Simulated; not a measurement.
## C2H6ClY: molecular dynamics (part 1 of 3)

C2H6ClY, computed with RKS r2SCAN-d4/def2-SVP.

The geometry comes from this level: PBE0-D4/def2-TZVP.

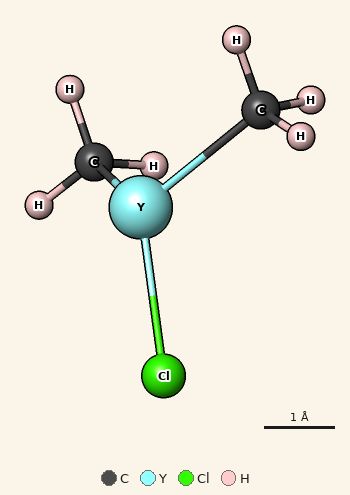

**Figure 1.** The structure as given in the input (ball-and-stick view, seen at a tilt). Sticks mark near contacts.

Input:
```yaml
crystal:
  periodic: [false, false, false]
  atoms:
    - {symbol: C, position_ang: [0.379421, 1.825647, -0.473951]}
    - {symbol: Y, position_ang: [0.405256, 0.011763, 0.983257]}
    - {symbol: C, position_ang: [-0.201327, -1.906517, -0.185381]}
    - {symbol: Cl, position_ang: [-0.676950, 0.355209, 3.170267]}
    - {symbol: H, position_ang: [1.063835, 1.693807, -1.324210]}
    - {symbol: H, position_ang: [0.618839, 2.792256, -0.013628]}
    - {symbol: H, position_ang: [-0.623416, 1.933060, -0.911516]}
    - {symbol: H, position_ang: [-1.063114, -1.685138, -0.831164]}
    - {symbol: H, position_ang: [0.590516, -2.265209, -0.859056]}
    - {symbol: H, position_ang: [-0.493061, -2.754867, 0.445372]}
basis:
  gaussian: {orbitals: def2-SVP}
hamiltonian: {xc: {name: r2SCAN}, dispersion: d4}
md: {timestep: 2 fs, n_steps: 50, ensemble: nve, temperature: 500, initial_velocities: maxwell_boltzmann, seed: 111}
```

Command:
```bash
dft run in.yaml --threads 4 --pin off --events-out ev --progress --plain --max-ram 10444MiB
```

Output:
```
Functional definition: r2SCAN
  name "r2SCAN"
  cite "Furness, Kaplan, Ning, Perdew & Sun, J. Phys. Chem. Lett. 11, 8208 (2020) doi:10.1021/acs.jpclett.0c02405"
  cite "Furness, Kaplan, Ning, Perdew & Sun, J. Phys. Chem. Lett. 11, 9248 (2020) doi:10.1021/acs.jpclett.0c03077"
  parent r2scan
  parameter k0 = 0.174
  parameter k1 = 0.065
  parameter a1 = 4.9479
  exchange = r2scan_x(k0 = k0, k1 = k1, a1 = a1)
  correlation = r2scan_c
1148 factors; their error is unknown
mean field evaluation 1: about -15716.8751 eV, gradient 7.7e1 eV
mean field evaluation 2: about -15660.4733 eV, gradient 1.3e2 eV
mean field evaluation 4: about -15731.7993 eV, gradient 7.9e0 eV
mean field evaluation 8: about -15731.9833 eV, gradient 1.6e-1 eV
mean field evaluation 16: about -15731.9439 eV, gradient 2.8e-4 eV
mean field -15731.94388877 eV, -578.1382744179 hartree, gradient 1.7e-5 eV, S^2 0.000000; 0 other end points of the search recorded, 0 dependent functions left out
the calculation of the forces begins
reference -15731.94391500 eV, -578.1382753818 hartree; 23, 23 occupied and 84, 84 virtual orbitals, 1148 factors
md step     0: t =     0.00 fs  T =   500.0 K  F+E_penalty+E_count = -15731.98748143 eV  E_kin = 0.517040 eV  conserved = -15731.47044144 eV  (28 SCF iters)
these checks for a lower state are left out or cut short: starts, cluster_reference, orbital_swaps, neighbouring_geometries, increment
1148 factors; their error is unknown
mean field -15731.78174469 eV, -578.1323157326 hartree, gradient 1.0e-5 eV, S^2 0.000000; 0 other end points of the search recorded, 0 dependent functions left out
the calculation of the forces begins
reference -15731.78177096 eV, -578.1323166982 hartree; 23, 23 occupied and 84, 84 virtual orbitals, 1148 factors
md step     1: t =     2.00 fs  T =   392.1 K  F+E_penalty+E_count = -15731.82551288 eV  E_kin = 0.405501 eV  conserved = -15731.42001217 eV  (29 SCF iters, 3 dispersion substeps)
[... from here on the SCF iterations and repeated set-up lines of each step are left out, up to the last step ...]
md step     2: t =     4.00 fs  T =   374.0 K  F+E_penalty+E_count = -15731.81982781 eV  E_kin = 0.386786 eV  conserved = -15731.43304208 eV  (29 SCF iters, 3 dispersion substeps)
md step     3: t =     6.00 fs  T =   411.6 K  F+E_penalty+E_count = -15731.88184997 eV  E_kin = 0.425659 eV  conserved = -15731.45619055 eV  (29 SCF iters, 3 dispersion substeps)
md step     4: t =     8.00 fs  T =   317.5 K  F+E_penalty+E_count = -15731.73455543 eV  E_kin = 0.328286 eV  conserved = -15731.40626948 eV  (30 SCF iters, 3 dispersion substeps)
md step     5: t =    10.00 fs  T =   409.1 K  F+E_penalty+E_count = -15731.88724799 eV  E_kin = 0.423046 eV  conserved = -15731.46420240 eV  (30 SCF iters, 3 dispersion substeps)
md step     6: t =    12.00 fs  T =   360.3 K  F+E_penalty+E_count = -15731.80638714 eV  E_kin = 0.372536 eV  conserved = -15731.43385108 eV  (29 SCF iters, 3 dispersion substeps)
md step     7: t =    14.00 fs  T =   308.0 K  F+E_penalty+E_count = -15731.74974268 eV  E_kin = 0.318526 eV  conserved = -15731.43121674 eV  (29 SCF iters, 3 dispersion substeps)
md step     8: t =    16.00 fs  T =   349.0 K  F+E_penalty+E_count = -15731.81647058 eV  E_kin = 0.360887 eV  conserved = -15731.45558381 eV  (30 SCF iters, 3 dispersion substeps)
md step     9: t =    18.00 fs  T =   255.5 K  F+E_penalty+E_count = -15731.68438951 eV  E_kin = 0.264174 eV  conserved = -15731.42021583 eV  (30 SCF iters, 3 dispersion substeps)
md step    10: t =    20.00 fs  T =   314.7 K  F+E_penalty+E_count = -15731.77981538 eV  E_kin = 0.325407 eV  conserved = -15731.45440883 eV  (30 SCF iters, 3 dispersion substeps)
md step    11: t =    22.00 fs  T =   321.9 K  F+E_penalty+E_count = -15731.77784807 eV  E_kin = 0.332833 eV  conserved = -15731.44501552 eV  (30 SCF iters, 3 dispersion substeps)
md step    12: t =    24.00 fs  T =   281.5 K  F+E_penalty+E_count = -15731.72233838 eV  E_kin = 0.291051 eV  conserved = -15731.43128775 eV  (28 SCF iters, 3 dispersion substeps)
md step    13: t =    26.00 fs  T =   343.5 K  F+E_penalty+E_count = -15731.80991960 eV  E_kin = 0.355180 eV  conserved = -15731.45473947 eV  (31 SCF iters, 3 dispersion substeps)
md step    14: t =    28.00 fs  T =   276.6 K  F+E_penalty+E_count = -15731.71938249 eV  E_kin = 0.286067 eV  conserved = -15731.43331560 eV  (29 SCF iters, 3 dispersion substeps)
md step    15: t =    30.00 fs  T =   296.7 K  F+E_penalty+E_count = -15731.75107413 eV  E_kin = 0.306771 eV  conserved = -15731.44430349 eV  (29 SCF iters, 3 dispersion substeps)
md step    16: t =    32.00 fs  T =   329.4 K  F+E_penalty+E_count = -15731.79243621 eV  E_kin = 0.340577 eV  conserved = -15731.45185932 eV  (30 SCF iters, 3 dispersion substeps)
md step    17: t =    34.00 fs  T =   294.2 K  F+E_penalty+E_count = -15731.73290959 eV  E_kin = 0.304267 eV  conserved = -15731.42864251 eV  (30 SCF iters, 3 dispersion substeps)
md step    18: t =    36.00 fs  T =   353.8 K  F+E_penalty+E_count = -15731.81946891 eV  E_kin = 0.365889 eV  conserved = -15731.45357965 eV  (29 SCF iters, 3 dispersion substeps)
md step    19: t =    38.00 fs  T =   304.8 K  F+E_penalty+E_count = -15731.75407806 eV  E_kin = 0.315217 eV  conserved = -15731.43886133 eV  (29 SCF iters, 3 dispersion substeps)
md step    20: t =    40.00 fs  T =   301.3 K  F+E_penalty+E_count = -15731.74990835 eV  E_kin = 0.311613 eV  conserved = -15731.43829504 eV  (32 SCF iters, 3 dispersion substeps)
md step    21: t =    42.00 fs  T =   325.5 K  F+E_penalty+E_count = -15731.79018828 eV  E_kin = 0.336605 eV  conserved = -15731.45358287 eV  (29 SCF iters, 3 dispersion substeps)
md step    22: t =    44.00 fs  T =   271.0 K  F+E_penalty+E_count = -15731.70593124 eV  E_kin = 0.280283 eV  conserved = -15731.42564853 eV  (30 SCF iters, 3 dispersion substeps)
md step    23: t =    46.00 fs  T =   313.6 K  F+E_penalty+E_count = -15731.77606061 eV  E_kin = 0.324247 eV  conserved = -15731.45181346 eV  (29 SCF iters, 3 dispersion substeps)
md step    24: t =    48.00 fs  T =   269.9 K  F+E_penalty+E_count = -15731.71949184 eV  E_kin = 0.279139 eV  conserved = -15731.44035261 eV  (30 SCF iters, 3 dispersion substeps)
md step    25: t =    50.00 fs  T =   242.2 K  F+E_penalty+E_count = -15731.68478702 eV  E_kin = 0.250489 eV  conserved = -15731.43429805 eV  (30 SCF iters, 3 dispersion substeps)
md step    26: t =    52.00 fs  T =   246.3 K  F+E_penalty+E_count = -15731.70684982 eV  E_kin = 0.254740 eV  conserved = -15731.45210994 eV  (29 SCF iters, 3 dispersion substeps)
md step    27: t =    54.00 fs  T =   184.8 K  F+E_penalty+E_count = -15731.61561373 eV  E_kin = 0.191087 eV  conserved = -15731.42452673 eV  (29 SCF iters, 3 dispersion substeps)
md step    28: t =    56.00 fs  T =   225.1 K  F+E_penalty+E_count = -15731.68320721 eV  E_kin = 0.232812 eV  conserved = -15731.45039534 eV  (31 SCF iters, 3 dispersion substeps)
md step    29: t =    58.00 fs  T =   207.9 K  F+E_penalty+E_count = -15731.65475990 eV  E_kin = 0.215026 eV  conserved = -15731.43973406 eV  (28 SCF iters, 3 dispersion substeps)
md step    30: t =    60.00 fs  T =   194.9 K  F+E_penalty+E_count = -15731.63586910 eV  E_kin = 0.201530 eV  conserved = -15731.43433884 eV  (30 SCF iters, 3 dispersion substeps)
md step    31: t =    62.00 fs  T =   210.2 K  F+E_penalty+E_count = -15731.67147072 eV  E_kin = 0.217370 eV  conserved = -15731.45410072 eV  (29 SCF iters, 3 dispersion substeps)
md step    32: t =    64.00 fs  T =   150.1 K  F+E_penalty+E_count = -15731.58065543 eV  E_kin = 0.155241 eV  conserved = -15731.42541473 eV  (29 SCF iters, 3 dispersion substeps)
md step    33: t =    66.00 fs  T =   186.6 K  F+E_penalty+E_count = -15731.64336132 eV  E_kin = 0.192911 eV  conserved = -15731.45045069 eV  (29 SCF iters, 5 dispersion substeps)
md step    34: t =    68.00 fs  T =   191.1 K  F+E_penalty+E_count = -15731.63426197 eV  E_kin = 0.197573 eV  conserved = -15731.43668926 eV  (29 SCF iters, 5 dispersion substeps)
md step    35: t =    70.00 fs  T =   216.6 K  F+E_penalty+E_count = -15731.66123520 eV  E_kin = 0.223981 eV  conserved = -15731.43725399 eV  (29 SCF iters, 5 dispersion substeps)
md step    36: t =    72.00 fs  T =   257.4 K  F+E_penalty+E_count = -15731.72103636 eV  E_kin = 0.266157 eV  conserved = -15731.45487958 eV  (30 SCF iters, 5 dispersion substeps)
md step    37: t =    74.00 fs  T =   202.8 K  F+E_penalty+E_count = -15731.63805656 eV  E_kin = 0.209762 eV  conserved = -15731.42829441 eV  (30 SCF iters, 5 dispersion substeps)
md step    38: t =    76.00 fs  T =   227.6 K  F+E_penalty+E_count = -15731.68541191 eV  E_kin = 0.235375 eV  conserved = -15731.45003691 eV  (31 SCF iters, 5 dispersion substeps)
md step    39: t =    78.00 fs  T =   218.4 K  F+E_penalty+E_count = -15731.66312790 eV  E_kin = 0.225836 eV  conserved = -15731.43729227 eV  (29 SCF iters, 5 dispersion substeps)
md step    40: t =    80.00 fs  T =   228.0 K  F+E_penalty+E_count = -15731.67125999 eV  E_kin = 0.235722 eV  conserved = -15731.43553815 eV  (30 SCF iters, 5 dispersion substeps)
md step    41: t =    82.00 fs  T =   290.1 K  F+E_penalty+E_count = -15731.75080652 eV  E_kin = 0.299969 eV  conserved = -15731.45083714 eV  (29 SCF iters, 5 dispersion substeps)
md step    42: t =    84.00 fs  T =   261.3 K  F+E_penalty+E_count = -15731.70634290 eV  E_kin = 0.270205 eV  conserved = -15731.43613755 eV  (30 SCF iters, 5 dispersion substeps)
md step    43: t =    86.00 fs  T =   260.5 K  F+E_penalty+E_count = -15731.71523251 eV  E_kin = 0.269388 eV  conserved = -15731.44584483 eV  (29 SCF iters, 5 dispersion substeps)
md step    44: t =    88.00 fs  T =   238.9 K  F+E_penalty+E_count = -15731.68851167 eV  E_kin = 0.247001 eV  conserved = -15731.44151087 eV  (29 SCF iters, 5 dispersion substeps)
md step    45: t =    90.00 fs  T =   210.0 K  F+E_penalty+E_count = -15731.64989962 eV  E_kin = 0.217116 eV  conserved = -15731.43278410 eV  (28 SCF iters, 5 dispersion substeps)
md step    46: t =    92.00 fs  T =   269.0 K  F+E_penalty+E_count = -15731.72633740 eV  E_kin = 0.278181 eV  conserved = -15731.44815682 eV  (30 SCF iters, 5 dispersion substeps)
md step    47: t =    94.00 fs  T =   253.3 K  F+E_penalty+E_count = -15731.70407661 eV  E_kin = 0.261930 eV  conserved = -15731.44214663 eV  (30 SCF iters, 5 dispersion substeps)
md step    48: t =    96.00 fs  T =   248.6 K  F+E_penalty+E_count = -15731.69736919 eV  E_kin = 0.257088 eV  conserved = -15731.44028128 eV  (29 SCF iters, 5 dispersion substeps)
md step    49: t =    98.00 fs  T =   260.7 K  F+E_penalty+E_count = -15731.71881767 eV  E_kin = 0.269634 eV  conserved = -15731.44918368 eV  (29 SCF iters, 5 dispersion substeps)
these checks for a lower state are left out or cut short: starts, cluster_reference, orbital_swaps, neighbouring_geometries, increment
1148 factors; their error is unknown
mean field -15731.60135040 eV, -578.1256863648 hartree, gradient 1.1e-5 eV, S^2 0.000000; 0 other end points of the search recorded, 0 dependent functions left out
the calculation of the forces begins
reference -15731.60137727 eV, -578.1256873524 hartree; 23, 23 occupied and 84, 84 virtual orbitals, 1148 factors
1148 factors; their error is unknown
mean field evaluation 416: about -15731.6381 eV, gradient 1.1e0 eV
mean field -15731.60135040 eV, -578.1256863648 hartree, gradient 1.4e-5 eV, S^2 0.000000; 1 other end points of the search recorded, 0 dependent functions left out
the calculation of the forces begins
reference -15731.60137727 eV, -578.1256873524 hartree; 23, 23 occupied and 84, 84 virtual orbitals, 1148 factors
md step    50: t =   100.00 fs  T =   205.1 K  F+E_penalty+E_count = -15731.64410341 eV  E_kin = 0.212088 eV  conserved = -15731.43201527 eV  (30 SCF iters, 5 dispersion substeps)
```

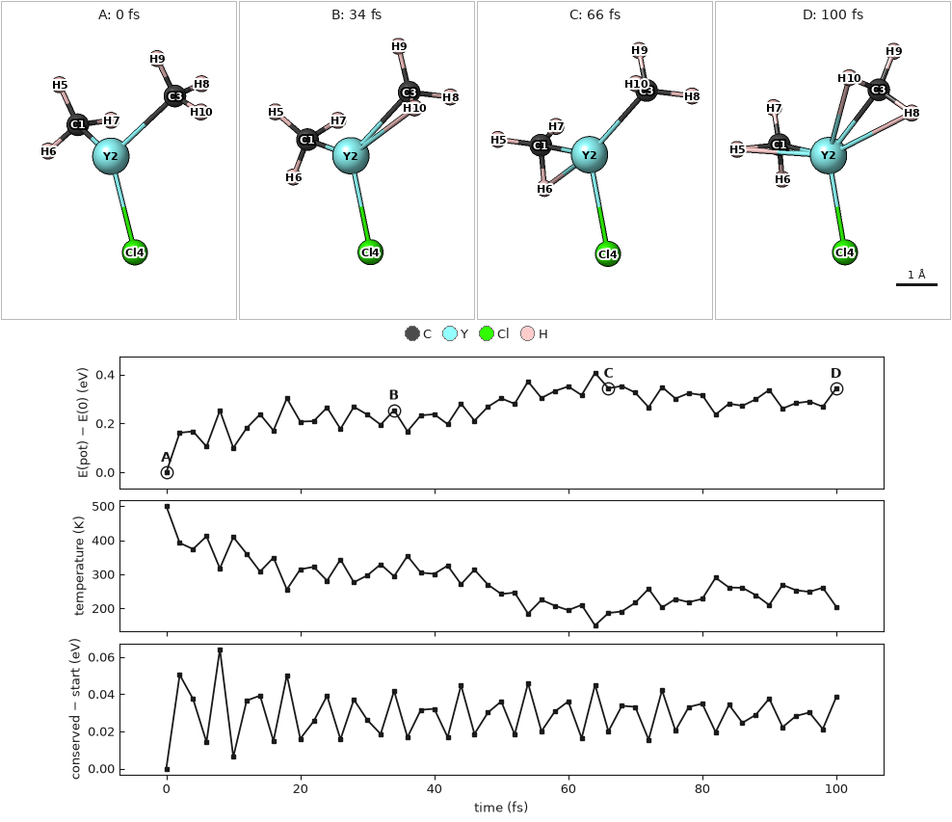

**Figure 2.** Frames of the molecular dynamics (ball-and-stick, seen at a tilt) above the curves, on which the letters mark them. The trajectory kept here has 51 frames over 100 fs. The temperature starts at 500 K, ranges from 150 to 500 K and averages 226 K over the second half. The potential energy ends 0.343 eV above its first value. The conserved quantity stays within 0.064 eV. After an unweighted best fit of the last frame on the first, the root-mean-square displacement is 1.03 Å, and H8 has moved furthest (1.66 Å).

```
Total energy: -15731.64413029 eV, -578.1272584967 hartree
Atom 0 at     0.509606     1.998536    -0.091043 Å, force     1.402419     0.003192     0.913903 eV/Å
Atom 1 at     0.285077    -0.056063     0.920540 Å, force     0.313045     0.498753    -0.078504 eV/Å
Atom 2 at     0.035951    -2.058863    -0.176738 Å, force     1.473783    -1.295354     1.215247 eV/Å
Atom 3 at    -0.568562     0.519320     3.130634 Å, force    -0.235935    -0.131858     0.505962 eV/Å
Atom 4 at     1.608968     2.193156     0.225217 Å, force    -0.975405    -0.206851    -0.000677 eV/Å
Atom 5 at    -0.057367     2.805850     0.410994 Å, force    -0.011597    -0.026326    -0.170271 eV/Å
Atom 6 at     0.584061     2.181947    -1.148909 Å, force    -0.334697     0.234726    -1.029909 eV/Å
Atom 7 at    -0.535730    -2.719966     0.564523 Å, force     0.318099     0.407607    -0.919575 eV/Å
Atom 8 at    -0.241905    -2.282665    -1.206658 Å, force    -0.322060    -0.225295    -0.302348 eV/Å
Atom 9 at     1.144966    -2.498529    -0.079500 Å, force    -1.627651     0.741406    -0.133830 eV/Å
Dipole moment:     0.535425    -0.242734    -0.278808 e Å
```

Trajectory as extended XYZ (Å, eV, eV/Å), 44 of the 51 frames kept, from step=0 to step=50:
```
10
Properties=species:S:1:pos:R:3:forces:R:3 step=0 time_fs=0.0 energy=-15731.98748 temperature=500.0
C     0.3794    1.8256   -0.4740   -0.0023  -0.2958   0.2373
Y     0.4053    0.0118    0.9833    0.1197  -0.0239  -0.0441
C    -0.2013   -1.9065   -0.1854    0.0893   0.3158   0.1923
Cl   -0.6770    0.3552    3.1703   -0.0637   0.0186   0.0815
H     1.0638    1.6938   -1.3242    0.1869  -0.0349  -0.2479
H     0.6188    2.7923   -0.0136    0.0618   0.2892   0.1237
H    -0.6234    1.9331   -0.9115   -0.2741   0.0469  -0.1315
H    -1.0631   -1.6851   -0.8312   -0.2424   0.0432  -0.1873
H     0.5905   -2.2652   -0.8591    0.2193  -0.1012  -0.1951
H    -0.4931   -2.7549    0.4454   -0.0946  -0.2579   0.1711
10
Properties=species:S:1:pos:R:3:forces:R:3 step=1 time_fs=2.0 energy=-15731.82551 temperature=392.1
C     0.3893    1.8413   -0.4546   -2.1503  -0.4643   0.7539
Y     0.4004    0.0073    0.9814    0.2020   0.1185  -0.0859
C    -0.1886   -1.9067   -0.1816    0.4381  -0.3414  -1.2251
Cl   -0.6717    0.3617    3.1647   -0.1073   0.0098   0.1585
H     1.0383    1.7128   -1.2760    1.3764  -0.1775  -1.4932
H     0.6029    2.7969    0.0189    0.0474   0.5746   0.1716
H    -0.6367    1.9179   -0.9468    0.7233   0.0491   0.5459
H    -1.1236   -1.6914   -0.7934    0.8180  -0.2393   0.2607
H     0.6498   -2.2994   -0.9084   -1.4295   0.5551   1.0181
H    -0.4662   -2.7374    0.4973    0.0819  -0.0848  -0.1047
10
Properties=species:S:1:pos:R:3:forces:R:3 step=2 time_fs=4.0 energy=-15731.81983 temperature=374.0
C     0.3922    1.8554   -0.4329   -1.2499  -0.3708  -0.3001
Y     0.3957    0.0028    0.9795    0.2953   0.2387  -0.1117
C    -0.1745   -1.9080   -0.1818    0.1157  -0.6637  -0.9765
Cl   -0.6666    0.3681    3.1593   -0.1500   0.0011   0.2326
H     1.0655    1.7251   -1.2850    0.5545   0.0731  -0.2637
H     0.5887    2.8236    0.0579   -0.0592   0.1175  -0.1539
H    -0.6222    1.9045   -0.9612    0.7444   0.1451   0.6899
H    -1.1527   -1.7067   -0.7457    1.0933  -0.2934   0.2261
H     0.6543   -2.3123   -0.9187   -1.5761   0.5767   1.0617
H    -0.4363   -2.7231    0.5452    0.2319   0.1758  -0.4044
```

Timing: a run of the calculation behind this (10 atoms in its input) took 1.8 min of wall time on 4 threads of Arm Neoverse V2. The host was shared, so the time is rough. The program was a development build.
